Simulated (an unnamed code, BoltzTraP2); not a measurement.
# Strain and the band edges of ZnS (Wurtzite-2H)

What does a small strain do to the gap and valleys of ZnS (Wurtzite-2H)? The cell was relaxed beforehand at this level; its volume lies 5.2 % under that of the starting entry.

Program: the unnamed code. Level of theory: DFT LDA, scalar-relativistic, plane waves, PAW. Results are calculated unless marked as measured.

The database entry behind the starting cell differs from later determinations by our own check (about 0.4 % short), so it need not match the best structure at ambient conditions.

### Step 1. The starting structure

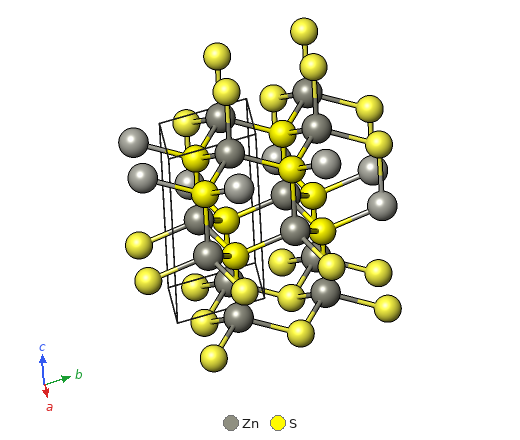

The starting structure, seen slightly off an axis (zinc grey, sulfur yellow). 2×2×1 cells are drawn. Some periodic images of atoms are drawn too.

Coordinates:

```cif
data_structure
_symmetry_space_group_name_H-M 'P6_3mc'
_symmetry_Int_Tables_number 186
_cell_length_a 3.7382
_cell_length_b 3.7382
_cell_length_c 6.1430
_cell_angle_alpha 90.000
_cell_angle_beta 90.000
_cell_angle_gamma 120.000
_cell_volume 74.34
loop_
_atom_site_label
_atom_site_type_symbol
_atom_site_symmetry_multiplicity
_atom_site_Wyckoff_symbol
_atom_site_fract_x
_atom_site_fract_y
_atom_site_fract_z
_atom_site_occupancy
Zn1 Zn 2 b 0.33333 0.66667 0.00559 1
S1 S 2 b 0.33333 0.66667 0.37941 1
```

### Step 2. Tight relaxation

The runs that follow take small differences, which need a base closer to rest than an ordinary relaxation gives.

Contents of input.yaml:

```yaml
crystal:
  lattice:
    - [3.7382399575, 0.0, 0.0]
    - [-1.8691199787, 3.2374107686, 0.0]
    - [0.0, 0.0, 6.1429774421]
  atoms:
    - { symbol: Zn, position: [0.3333333333, 0.6666666667, 0.0055909363] }
    - { symbol: Zn, position: [0.6666666667, 0.3333333333, 0.5055909363] }
    - { symbol: S, position: [0.3333333333, 0.6666666667, 0.3794090637] }
    - { symbol: S, position: [0.6666666667, 0.3333333333, 0.8794090637] }
kpoints:
  mp_grid: { grid: [9, 9, 6] }
hamiltonian:
  xc: lda
scf:
  occupations: { method: fixed }
output:
  forces: true
  stress: true
  eigenvalues: true
relax:
  adjacent_minimum: "off"
  f_tol: 0.001
  max_steps: 60
  cell: { stress_tol: 0.01 }
```

Launch:

```
dft run input.yaml --threads 2 --pin off --max-ram 5120MiB --backend cpu --events-out ev --progress --plain --runs-dir out
```

Numbers of over 12 decimals in the logs are rounded to 6 here.

Output:

```text
Engine: dft, x86_64-unknown-linux-gnu
Pseudopotentials: kind: paw
Pseudopotential: Zn, paw, valence charge 12, recommended cutoff 420 eV (normal), Zn.paw
Pseudopotential: S, paw, valence charge 6, recommended cutoff 420 eV (normal), S.paw
Functional definition: SPW92
  exchange = slater_x
  correlation = pw_c
Crystal: 4 atoms, lattice volume = 74.344 Å³
Basis set: ecut = 420 eV, 1449 PW (Γ)
[...]
cell:  # Å, volume = 74.3437 Å³
    - [3.738240, -2.886748588812264e-11, 0.0]
    - [-1.869120, 3.237411, 0.0]
    - [0.0, 0.0, 6.1429774421]
  atoms:
    - { symbol: Zn, position: [0.333333, 0.666667, 0.0055909363] }
    - { symbol: Zn, position: [0.666667, 0.333333, 0.505591] }
    - { symbol: S, position: [0.333333, 0.666667, 0.379409] }
    - { symbol: S, position: [0.666667, 0.333333, 0.8794090637] }
[key lines of the parts left out:]
SCF converged after 7 iterations
Free energy (F): -8234.865886 eV
Fermi energy:    6.331521 eV
P = ⅓ Tr σ = -0.0020 GPa (-0.020 kbar)
```

Wall time 6.5 s (2 threads of Intel Xeon at 2.60GHz (Ice Lake), shared host); peak memory 0.41 GiB; 13 s of CPU time.

Little changed from the start: no atom moved by 0.005 Å and no cell edge by 0.1 %.

This step gave:

```yaml
free_energy: -8234.8659 eV
pressure: -0.002019 GPa
energy_per_atom: -2058.7165 eV
volume_per_atom: 18.59 Å³
vbm_k: 0, 0, 0
cbm_k: 0, 0, 0
gap_on_the_ground_state_mesh: 2.192 eV
direct_gap_on_the_ground_state_mesh: 2.192 eV
```

### Step 3. Effective masses

The curvature is taken from levels at small steps around each extremum, in 13 directions and at two step lengths.

input.yaml, the sections that differ from step 2:

```yaml
scf:
  occupations: { method: gaussian, width: 0.01 }
  n_extra_bands: 10
output:
  eigenvalues: true
  eigenstates:
    kpoints:
      - [0.0, 0.0, 0.0]
      - [0.004759675, -0.002379837, 0.0]
      - [0.0, 0.004121999, 0.0]
      - [0.0, 0.0, 0.007821482]
      - [0.003365598, 0.001231895, 0.0]
      - [0.003365598, -0.004597493, 0.0]
      - [0.003365598, -0.001682799, 0.005530623]
      - [0.003365598, -0.001682799, -0.005530623]
      [... 151 more points cut here ...]
checkpoint:
  read: start.run
  write: ck
  compress: false
  write_wavefunctions: false
  write_every: 100000
# crystal, kpoints, hamiltonian: as in step 2
# relax: removed
```

Output:

```text
[...]
Crystal: 4 atoms, lattice volume = 74.344 Å³
Basis set: ecut = 420 eV, 1449 PW (Γ)
Bands: 28, of which v1, the nominal top of the filled ones, is band 18 counted from 1 (17 counted from 0)
Symmetry: 12 space group operations
[...]
k-points: 48 of 486 (time reversal used)
[...]
--- Band table (eV; the first three rows and the last of 48) ---
  k-point 0: bands = [... 14 lower, 5.3425, 6.2282, 6.3315, 6.3315, 8.5232, 9.3251, 12.4227, 12.4227, ... 6 higher]
  k-point 1: bands = [... 14 lower, 5.4029, 5.6034, 6.2582, 6.2582, 9.0577, 9.3964, 12.4645, 12.4645, ... 6 higher]
  k-point 2: bands = [... 14 lower, 5.5715, 5.5715, 6.0640, 6.0640, 9.5954, 9.7492, 12.4018, 12.6148, ... 6 higher]
  k-point 47: bands = [... 14 lower, 2.9480, 2.9480, 4.8225, 4.8225, 10.6909, 10.6909, 12.4158, 12.4158, ... 6 higher]
[key lines of the parts left out:]
SCF converged after 3 iterations
Free energy (F): -8234.865886 eV
Fermi energy:    7.427379 eV
```

Wall time 10 s (2 threads); peak memory 0.47 GiB.

Numbers from this step:

| Item | Value |
| --- | --- |
| gap | 2.192 eV |
| least direct gap at the extrema | 2.192 eV |

Principal masses from central differences at 0.008 and 0.03 1/Å; none where several bands meet, where no mass tensor could be fitted or where the gap at the point is too small for a parabola. Band extrema:

| band | point | k1 | k2 | k3 | valleys in the zone | degeneracy | E - E_VBM (eV) | direct gap there (eV) | m1 (m_e) | m2 (m_e) | m3 (m_e) | DOS mass of one valley (m_e) | conductivity mass (m_e) | non-parabolicity (1/eV) |
| --- | --- | --- | --- | --- | --- | --- | --- | --- | --- | --- | --- | --- | --- | --- |
| conduction | Γ | 0 | 0 | 0 | 1 | 1 | 2.192 | 2.192 | 0.155 | 0.18 | 0.18 | 0.171 | 0.171 | - |
| conduction | (0,-0.5,0.36) | 0 | -0.5 | 0.3614 | 6 | 1 | 3.1 | 4.568 | 0.291 | 0.301 | 1.97 | 0.556 | 0.413 | - |
| valence | Γ | 0 | 0 | 0 | 1 | 2 | 0 | 2.192 | - | - | - | - | - | - |

The refined gap is 2.192 eV, within a few meV of the value on the ground-state mesh.

### Step 4. Strained cell: uniform, +0.5 %

Uniform scaling of the cell gives the volume potentials and the stiffness against it.

The cell differs from the one that the last finished run ended in (a 3.738 → 3.757 Å, b 3.738 → 3.757 Å, c 6.143 → 6.174 Å).

Contents of input.yaml:

```yaml
crystal:
  lattice:
    - [3.7569311573, 0.0, 0.0]
    - [-1.8784655786, 3.2535978225, 0.0]
    - [0.0, 0.0, 6.1736923293]
  atoms:
    - { symbol: Zn, position: [0.3333333333, 0.6666666667, 0.0055909363] }
    - { symbol: Zn, position: [0.6666666667, 0.3333333333, 0.5055909363] }
    - { symbol: S, position: [0.3333333333, 0.6666666667, 0.3794090637] }
    - { symbol: S, position: [0.6666666667, 0.3333333333, 0.8794090637] }
kpoints:
  mp_grid: { grid: [6, 6, 4] }
hamiltonian:
  xc: lda
scf:
  occupations: { method: gaussian, width: 0.01 }
  n_extra_bands: 8
output:
  forces: true
  stress: true
  eigenvalues: true
  eigenstates: { kpoints: [[0.0, 0.0, 0.0], [0.0, 0.0, 0.0]] }
  write_potential: true
  volumetric_format: npy
relax:
  adjacent_minimum: "off"
  f_tol: 0.002
  max_steps: 30
```

Output:

```text
[...]
--- Relaxed structure (2 steps of the walk, 2 accepted, 0 SCFs on fresh bases) ---
  F+E_penalty+E_count = -8234.85740965 eV   max|allowed force component| = 1.788e-3 eV/Å
  atoms:
    - { symbol: Zn, position: [0.333333, 0.666667, 0.00558078] }
    - { symbol: Zn, position: [0.666667, 0.333333, 0.505581] }
    - { symbol: S, position: [0.333333, 0.666667, 0.379419] }
    - { symbol: S, position: [0.666667, 0.333333, 0.879419] }
[key lines of the parts left out:]
SCF converged after 3 iterations
Free energy (F): -8234.857410 eV
Fermi energy:    7.187279 eV
P = ⅓ Tr σ = -1.2348 GPa (-12.348 kbar)
```

It took 3.1 s on 2 threads; peak memory 0.39 GiB.

Hardly anything moved in the relaxation; the energy changed by under 0.2 meV an atom.

From the run's Fermi level; bands 1 to 18 are filled. Levels at the listed points:

| k1 | k2 | k3 | band 16 (eV) | band 17 (eV) | band 18 (eV) | band 19 (eV) | band 20 (eV) | band 21 (eV) |
| --- | --- | --- | --- | --- | --- | --- | --- | --- |
| 0 | 0 | 0 | -1.162 | -1.061 | -1.061 | 1.061 | 1.906 | 5.043 |
| 0 | 0 | 0 | -1.162 | -1.061 | -1.061 | 1.061 | 1.906 | 5.043 |

The pressure is -1.23 GPa.

### Step 5. Strained cell: uniform, -0.5 %

The opposite sign, so that central differences cancel the even orders.

The cell differs from the one that the last finished run ended in (a 3.757 → 3.720 Å, b 3.757 → 3.720 Å, c 6.174 → 6.112 Å).

Edit input.yaml of step 4 so:

```diff
@@ -2,5 +2,5 @@
   lattice:
-    - [3.7569311573, 0.0, 0.0]
-    - [-1.8784655786, 3.2535978225, 0.0]
-    - [0.0, 0.0, 6.1736923293]
+    - [3.7195487577, 0.0, 0.0]
+    - [-1.8597743788, 3.2212237148, 0.0]
+    - [0.0, 0.0, 6.1122625549]
   atoms:
```

Output:

```text
[...]
Crystal: 4 atoms, lattice volume = 73.234 Å³
Basis set: ecut = 420 eV, 1401 PW (Γ)
Bands: 26, of which v1, the nominal top of the filled ones, is band 18 counted from 1 (17 counted from 0)
Symmetry: 12 space group operations
[...]
k-points: 21 of 144 (time reversal used)
[...]
--- Relaxed structure (3 steps of the walk, 3 accepted, 0 SCFs on fresh bases) ---
  F+E_penalty+E_count = -8234.85708689 eV   max|allowed force component| = 5.589e-7 eV/Å
  atoms:
    - { symbol: Zn, position: [0.333333, 0.666667, 0.00565482] }
    - { symbol: Zn, position: [0.666667, 0.333333, 0.505655] }
    - { symbol: S, position: [0.333333, 0.666667, 0.379345] }
    - { symbol: S, position: [0.666667, 0.333333, 0.879345] }
[key lines of the parts left out:]
SCF converged after 3 iterations
Free energy (F): -8234.857087 eV
Fermi energy:    7.675068 eV
P = ⅓ Tr σ = 1.3513 GPa (13.513 kbar)
```

It took 4.2 s on 2 threads; peak memory 0.38 GiB.

Hardly anything moved in the relaxation; the energy changed by under 0.2 meV an atom.

From the run's Fermi level; bands 1 to 18 are filled. Levels at the listed points:

| k1 | k2 | k3 | band 16 (eV) | band 17 (eV) | band 18 (eV) | band 19 (eV) | band 20 (eV) | band 21 (eV) |
| --- | --- | --- | --- | --- | --- | --- | --- | --- |
| 0 | 0 | 0 | -1.238 | -1.13 | -1.13 | 1.13 | 1.888 | 4.945 |
| 0 | 0 | 0 | -1.238 | -1.13 | -1.13 | 1.13 | 1.888 | 4.945 |

The pressure is 1.35 GPa.

### Step 6. Strained cell: along x, +0.5 %

A stretch along x gives the potentials and stresses for that axis.

The cell differs from the one that the last finished run ended in (a 3.720 → 3.757 Å, b 3.720 → 3.743 Å, c 6.112 → 6.143 Å).

Edit input.yaml of step 5 so:

```diff
@@ -2,5 +2,5 @@
   lattice:
-    - [3.7195487577, 0.0, 0.0]
-    - [-1.8597743788, 3.2212237148, 0.0]
-    - [0.0, 0.0, 6.1122625549]
+    - [3.7569311573, 0.0, 0.0]
+    - [-1.8784655786, 3.2374107686, 0.0]
+    - [0.0, 0.0, 6.1429774421]
   atoms:
```

Output:

```text
[...]
Crystal: 4 atoms, lattice volume = 74.715 Å³
Basis set: ecut = 420 eV, 1461 PW (Γ)
Bands: 26, of which v1, the nominal top of the filled ones, is band 18 counted from 1 (17 counted from 0)
Symmetry: 4 space group operations
[...]
k-points: 39 of 144 (time reversal used)
[...]
--- Relaxed structure (3 steps of the walk, 3 accepted, 0 SCFs on fresh bases) ---
  F+E_penalty+E_count = -8234.86100902 eV   max|allowed force component| = 7.428e-4 eV/Å
  atoms:
    - { symbol: Zn, position: [0.333283, 0.666566, 0.00535833] }
    - { symbol: Zn, position: [0.666717, 0.333434, 0.505358] }
    - { symbol: S, position: [0.332693, 0.665385, 0.379642] }
    - { symbol: S, position: [0.667307, 0.334615, 0.879642] }
[key lines of the parts left out:]
SCF converged after 5 iterations
Free energy (F): -8234.861009 eV
Fermi energy:    7.352631 eV
P = ⅓ Tr σ = -0.4069 GPa (-4.069 kbar)
```

It took 8.1 s on 2 threads; peak memory 0.42 GiB.

Hardly anything moved in the relaxation; the energy changed by under 0.2 meV an atom.

From the run's Fermi level; bands 1 to 18 are filled. Levels at the listed points:

| k1 | k2 | k3 | band 16 (eV) | band 17 (eV) | band 18 (eV) | band 19 (eV) | band 20 (eV) | band 21 (eV) |
| --- | --- | --- | --- | --- | --- | --- | --- | --- |
| 0 | 0 | 0 | -1.183 | -1.104 | -1.082 | 1.082 | 1.871 | 4.968 |
| 0 | 0 | 0 | -1.183 | -1.104 | -1.082 | 1.082 | 1.871 | 4.968 |

### Step 7. Strained cell: along x, -0.5 %

The same strain reversed: the difference of the two runs gives the linear term.

The cell differs from the one that the last finished run ended in (a 3.757 → 3.720 Å, b 3.743 → 3.734 Å, γ 120.1 → 119.9°).

Edit input.yaml of step 6 so:

```diff
@@ -2,4 +2,4 @@
   lattice:
-    - [3.7569311573, 0.0, 0.0]
-    - [-1.8784655786, 3.2374107686, 0.0]
+    - [3.7195487577, 0.0, 0.0]
+    - [-1.8597743788, 3.2374107686, 0.0]
     - [0.0, 0.0, 6.1429774421]
```

Output:

```text
[...]
Crystal: 4 atoms, lattice volume = 73.972 Å³
Basis set: ecut = 420 eV, 1441 PW (Γ)
Bands: 26, of which v1, the nominal top of the filled ones, is band 18 counted from 1 (17 counted from 0)
Symmetry: 4 space group operations
[...]
k-points: 39 of 144 (time reversal used)
[...]
--- Relaxed structure (4 steps of the walk, 4 accepted, 0 SCFs on fresh bases) ---
  F+E_penalty+E_count = -8234.86087442 eV   max|allowed force component| = 9.384e-4 eV/Å
  atoms:
    - { symbol: Zn, position: [0.333413, 0.666826, 0.00586271] }
    - { symbol: Zn, position: [0.666587, 0.333174, 0.505863] }
    - { symbol: S, position: [0.333964, 0.667927, 0.379137] }
    - { symbol: S, position: [0.666036, 0.332073, 0.879137] }
[key lines of the parts left out:]
SCF converged after 2 iterations
Free energy (F): -8234.860874 eV
Fermi energy:    7.516504 eV
P = ⅓ Tr σ = 0.4408 GPa (4.408 kbar)
```

Run time: 9.1 s. Hardware: 2 threads; peak memory 0.41 GiB.

No atom moved by 0.005 Å in the relaxation.

From the run's Fermi level; bands 1 to 18 are filled. Levels at the listed points:

| k1 | k2 | k3 | band 16 (eV) | band 17 (eV) | band 18 (eV) | band 19 (eV) | band 20 (eV) | band 21 (eV) |
| --- | --- | --- | --- | --- | --- | --- | --- | --- |
| 0 | 0 | 0 | -1.227 | -1.12 | -1.097 | 1.097 | 1.912 | 4.96 |
| 0 | 0 | 0 | -1.227 | -1.12 | -1.097 | 1.097 | 1.912 | 4.96 |

(Part 1 of 2 ends here.)

[Launcher and loader lines and one remark on files are left out of these logs.]

[Logs are printed without paths, hosts, clocks, repeated set-up lines and the standing remarks that a program may print on its own settings, such as how far it seeks lower states.]

[Hosts, paths, dates, database ids (printed as entryN), source tags and the programs' standing remarks are cut or masked in the printed files.]
